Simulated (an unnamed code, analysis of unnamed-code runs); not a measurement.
# Migration in AlGaN2 (P3m1): V_Ga hop (3.1 Å), charge −3, part 2 of 5

Wanted: path and barrier of a jump of Ga in AlGaN2 (P3m1) at charge −3. The case: V_Ga hop (3.1 Å), in a cell of 72 host atoms with 1 Ga taken out.

unnamed code; plane-wave PAW DFT, PBEsol; nudged elastic band between two relaxed defect structures at fixed charge in a uniform background.

So far: Starting point; Relaxation of the start point, charge −3.

### 3. Relaxation of the end point, charge −3

Level of this step: plane-wave PAW DFT, PBEsol; relaxation of all atoms of a defect supercell at fixed charge in a uniform background (unnamed code).

The end point is relaxed in the same cell and settings, so that the two energies compare. Atoms more than 3.2 Å from the middle of the hop start where the first relaxation left them, the nearer ones on or close to their ideal places, with small random displacements.

Contents of qm3.end/input.yaml:

```yaml
crystal:
  lattice:
    - [9.44005648, 0.0, 0.0]
    - [-4.72002824, 8.17532872, 0.0]
    - [0.0, 0.0, 10.19263602]
  atoms:
    - { symbol: Al, position: [0.00037323, -0.00036798, 0.5014778] }
    - { symbol: Ga, position: [0.22180824, 0.11153544, 0.24807801] }
    - { symbol: "N", position: [0.22217533, 0.10933445, 0.05740584] }
    - { symbol: "N", position: [-0.0003591, 0.0002578, 0.31420913] }
    - { symbol: Al, position: [0.00066827, -0.00072048, 0.99540747] }
    - { symbol: Ga, position: [0.22785163, 0.11909681, 0.74995381] }
    - { symbol: "N", position: [0.22222372, 0.11051983, 0.55544701] }
    - { symbol: "N", position: [0.0011653, -0.001325, 0.8105583] }
    - { symbol: Al, position: [0.00036575, 0.33382713, 0.50148785] }
    - { symbol: Ga, position: [0.22171323, 0.4441359, 0.24809026] }
    - { symbol: "N", position: [0.22217983, 0.44539532, 0.0574556] }
    - { symbol: "N", position: [-0.00041687, 0.33294928, 0.31421605] }
    - { symbol: Al, position: [0.00078595, 0.33423935, 0.99549804] }
    - { symbol: Ga, position: [0.2276352, 0.44246612, 0.74997229] }
    - { symbol: "N", position: [0.22216099, 0.44457354, 0.55556079] }
    - { symbol: "N", position: [0.00120801, 0.33580732, 0.8105516] }
    - { symbol: Al, position: [-0.00136547, 0.66590304, 0.5008941] }
    - { symbol: Ga, position: [0.22196443, 0.77795675, 0.24834934] }
    - { symbol: "N", position: [0.22245289, 0.77751321, 0.05627845] }
    - { symbol: "N", position: [7.773e-05, 0.66688381, 0.31405712] }
    - { symbol: Al, position: [-0.00066416, 0.66608001, 0.99837859] }
    - { symbol: Ga, position: [0.2218851, 0.77798109, 0.7488662] }
    - { symbol: "N", position: [0.22232839, 0.77767764, 0.55572437] }
    - { symbol: "N", position: [0.0, 0.66666667, 0.81355382] }
    - { symbol: Al, position: [0.33407723, 0.00134307, 0.50092493] }
    - { symbol: Ga, position: [0.55598637, 0.11150676, 0.24810867] }
    - { symbol: "N", position: [0.55480048, 0.10920323, 0.05745924] }
    - { symbol: "N", position: [0.33305534, -0.0001728, 0.31410327] }
    - { symbol: Al, position: [0.33386079, 0.00062047, 0.99837323] }
    - { symbol: Ga, position: [0.55555556, 0.11111111, 0.74860215] }
    - { symbol: "N", position: [0.55557829, 0.11033265, 0.55560515] }
    - { symbol: "N", position: [0.3328821, -0.0008205, 0.81306401] }
    - { symbol: Al, position: [0.33887257, 0.33615877, 0.50279485] }
    - { symbol: Ga, position: [0.55538503, 0.44456111, 0.25528242] }
    - { symbol: "N", position: [0.55593501, 0.44399691, 0.0623622] }
    - { symbol: "N", position: [0.32888708, 0.33145617, 0.31300245] }
    - { symbol: Al, position: [0.33651535, 0.33490948, 0.99536523] }
    - { symbol: "N", position: [0.55555556, 0.44444444, 0.55627952] }
    - { symbol: "N", position: [0.32030016, 0.32717641, 0.81898076] }
    - { symbol: Al, position: [0.33390758, 0.66610411, 0.50098049] }
    - { symbol: Ga, position: [0.5557693, 0.77825642, 0.24807808] }
    - { symbol: "N", position: [0.55454253, 0.77776197, 0.05743209] }
    - { symbol: "N", position: [0.33284966, 0.66705906, 0.31417669] }
    - { symbol: Al, position: [0.33368377, 0.66624829, 0.99829636] }
    - { symbol: Ga, position: [0.55740424, 0.77226439, 0.74997828] }
    - { symbol: "N", position: [0.55547887, 0.77787343, 0.55555332] }
    - { symbol: "N", position: [0.33246331, 0.66740542, 0.81295404] }
    - { symbol: Al, position: [0.66617593, -0.0003468, 0.50148027] }
    - { symbol: Ga, position: [0.88876736, 0.11117261, 0.24773862] }
    - { symbol: "N", position: [0.88919491, 0.11073747, 0.05508609] }
    - { symbol: "N", position: [0.6670043, 0.00039693, 0.31420348] }
    - { symbol: Al, position: [0.66568237, -0.00081908, 0.9955108] }
    - { symbol: Ga, position: [0.88887765, 0.11097743, 0.75086245] }
    - { symbol: "N", position: [0.88914306, 0.11087489, 0.55635528] }
    - { symbol: "N", position: [0.66400214, -0.00129439, 0.81056132] }
    - { symbol: Al, position: [0.66666667, 0.33333333, 0.49976451] }
    - { symbol: Ga, position: [0.88846242, 0.4439233, 0.24807038] }
    - { symbol: "N", position: [0.89076878, 0.44514442, 0.05742605] }
    - { symbol: "N", position: [0.668595, 0.33140402, 0.31312452] }
    - { symbol: Al, position: [0.66666667, 0.33333333, 0.99976451] }
    - { symbol: Ga, position: [0.555556, 0.444444, 0.748587] }
    - { symbol: "N", position: [0.88888889, 0.44444444, 0.55627952] }
    - { symbol: "N", position: [0.66666667, 0.33333333, 0.81355382] }
    - { symbol: Al, position: [0.66388122, 0.66117724, 0.50277032] }
    - { symbol: Ga, position: [0.88834208, 0.77809345, 0.24804256] }
    - { symbol: "N", position: [0.89062067, 0.77778892, 0.05736614] }
    - { symbol: "N", position: [0.66843335, 0.67105236, 0.31295475] }
    - { symbol: Al, position: [0.66501515, 0.66341094, 0.99533063] }
    - { symbol: Ga, position: [0.88888889, 0.77777778, 0.74860215] }
    - { symbol: "N", position: [0.88952975, 0.77780948, 0.55541434] }
    - { symbol: "N", position: [0.66666667, 0.66666667, 0.81355382] }
total_charge: -3
basis:
  ecutwfc: 420
  xc_grid: 2
hamiltonian:
  xc: pbesol
kpoints:
  mp_grid: { grid: [1, 1, 1], shift: [0.25, 0.25, 0.25] }
scf:
  occupations: { method: fixed }
  max_iter: 150
output:
  forces: true
relax:
  f_tol: 0.02
  max_steps: 70
  random_displacement: { amplitude: 0.01, seed: 5821 }
```

The run is started by

```console
$ dft run input.yaml --threads 4 --pin off --max-ram 14131MiB --backend cpu --events-out ev --progress --plain --runs-dir out
```

Numbers of over 12 decimals in the logs are rounded to 6 here.

The program printed:

```text
[...]
Crystal: 71 atoms, lattice volume = 786.622 Å³
Basis set: ecut = 420 eV, 15335 PW (Γ), exchange–correlation on 128×128×144 points (8 copies of the dense FFT grid, shifted against one another)
Bands: 300, of which v1, the nominal top of the filled ones, is band 229 counted from 1 (228 counted from 0)
Symmetry: 1 space group operations
k-points: 1
[...]
SCF iter   1: F=—  HF=-86742.816455 eV  |F-HF|=—  |Δ(HF+E_count)|=         —  Δρ=3.28e-2  dr2=8.89e0  ethr=1.77e-3  ⟨swp⟩=5.0  Hψ=989  notcnv=0  defer=69
[...]
SCF iter   9: F=-86739.914528 eV  HF=-86739.914531 eV  |F-HF|=3.33e-6  |Δ(HF+E_count)|=   4.40e-6  Δρ=2.18e-5  dr2=4.22e-6  ethr=2.18e-9  ⟨swp⟩=4.0  Hψ=871  notcnv=0
SCF 1 converged in 9 iterations: F = -86739.914528 eV  dr2 = 4.22e-6
[...]
max |Σ_I F_I| component: 4.26e-5 eV/Å
--- Relaxed structure (6 steps of the walk, 5 accepted, 0 SCFs on fresh bases) ---
  F+E_penalty+E_count = -86741.90018806 eV   max|allowed force component| = 8.866e-3 eV/Å
  atoms:
    - { symbol: Al, position: [-0.000411, -0.000575, 0.501693] }
    - { symbol: Ga, position: [0.222147, 0.111001, 0.247917] }
    [... 21 atoms left out ...]
    - { symbol: N, position: [0.006023, 0.679461, 0.819092] }
    [... 5 atoms left out ...]
    - { symbol: Ga, position: [0.561170, 0.118951, 0.750124] }
    [... 7 atoms left out ...]
    - { symbol: N, position: [0.555597, 0.444350, 0.555717] }
    [... 17 atoms left out ...]
    - { symbol: Al, position: [0.672299, 0.335932, 0.503014] }
    [... 3 atoms left out ...]
    - { symbol: Al, position: [0.669803, 0.334790, 0.995515] }
    - { symbol: Ga, position: [0.561011, 0.442422, 0.750135] }
    - { symbol: N, position: [0.889254, 0.443966, 0.537459] }
    - { symbol: N, position: [0.653521, 0.327028, 0.819118] }
    [... 5 atoms left out ...]
    - { symbol: Ga, position: [0.890785, 0.772191, 0.750131] }
    [... 1 atom left out ...]
    - { symbol: N, position: [0.665825, 0.667373, 0.813121] }
[key lines of the parts left out:]
SCF converged after 6 iterations
Free energy (F): -86741.900188 eV
Fermi energy:    9.271310 eV
```

It took 63 s on 4 threads of Arm Neoverse V2, shared host; peak memory 1.4 GiB.

Step by step:

```tsv
step	energy less that of the first step (eV)	largest force component (eV/Å)
1	0.0000	3.5794
2	-1.5459	1.4118
3	-1.9656	0.2015
4	-1.9610	0.2529
5	-1.9847	0.0446
6	-1.9857	0.0089
```

Relaxation step 4 was tried and not accepted.

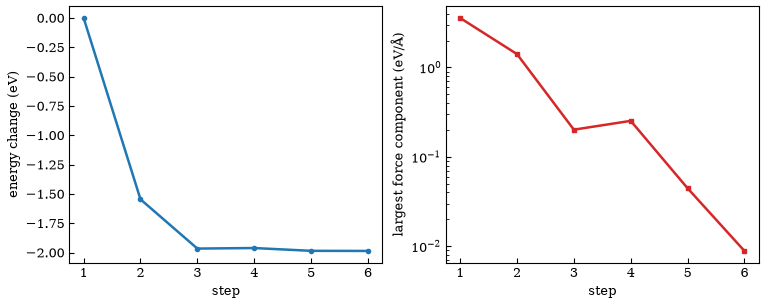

Energy and largest force along the relaxation.

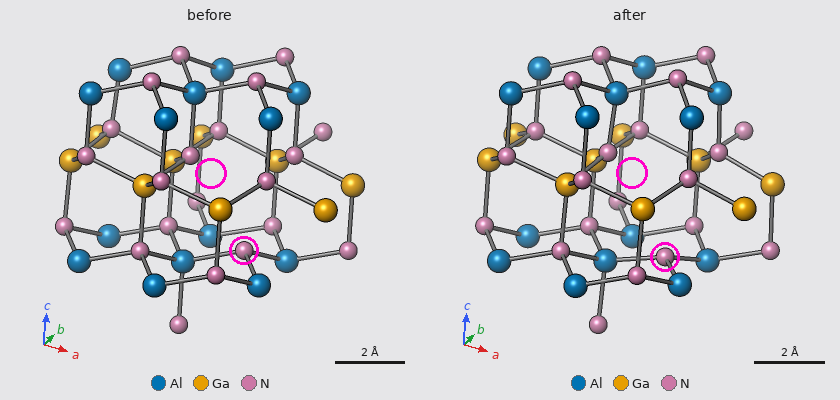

Before and after: the atoms that start within 5 Å of the centre. N62, which moves most, is ringed if it is among them. A ring with no atom in it marks the middle of the ideal hop.

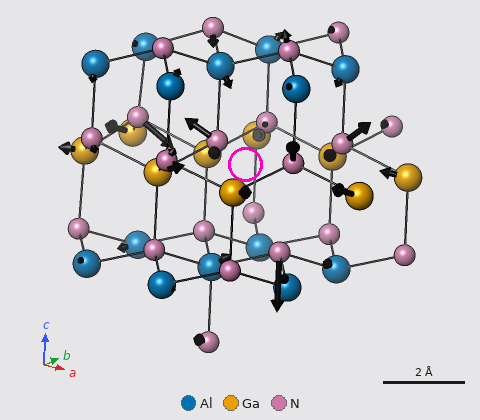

Displacements in the relaxation from the typed sites near the centre, exaggerated; the longest in the cell stands for 0.19 Å. A ring marks the middle of the ideal hop wherever no atom is near it.

The atoms that moved most (Å, from the sites as typed, ahead of the random displacement):

```tsv
atom	dx	dy	dz	length
N62	0.006	-0.004	-0.193	0.193
N39	0.094	0.070	-0.085	0.145
N16	0.084	-0.069	0.084	0.138
Ga14	-0.124	-0.004	0.001	0.124
N63	-0.094	-0.052	0.056	0.121
N24	-0.003	0.105	0.056	0.119
Ga57	0.000	0.004	0.074	0.074
Ga34	0.000	-0.005	-0.072	0.072
```

Neighbours of Ga61 at the end:

```tsv
atom	distance (Å)
N63	1.843
N71	1.949
N39	1.952
N38	1.983
Ga30	3.054
Al60	3.064
Al56	3.085
Ga69	3.113
Al37	3.115
Al68	3.123
Al64	3.128
N35	3.135
Al33	3.141
Ga6	3.164
```

This step gave:

* free energy: -86741.9002 eV
* r.m.s. move of the farther half of the atoms: 0.02379 Å
* largest move from the ideal geometry of this structure, a common shift of the far atoms taken out: 0.1936 Å

The relaxation gained 1.986 eV and ended with a largest force component of 0.0089 eV/Å. The end lies within 1 meV of the start.

[end of part 2 of 5]

[Logs are printed without paths, hosts, clocks, repeated set-up lines and the standing remarks that a program may print on its own settings, such as how far it seeks lower states.]

[Hosts, paths, dates, database ids (printed as entryN), source tags and the programs' standing remarks are cut or masked in the printed files.]
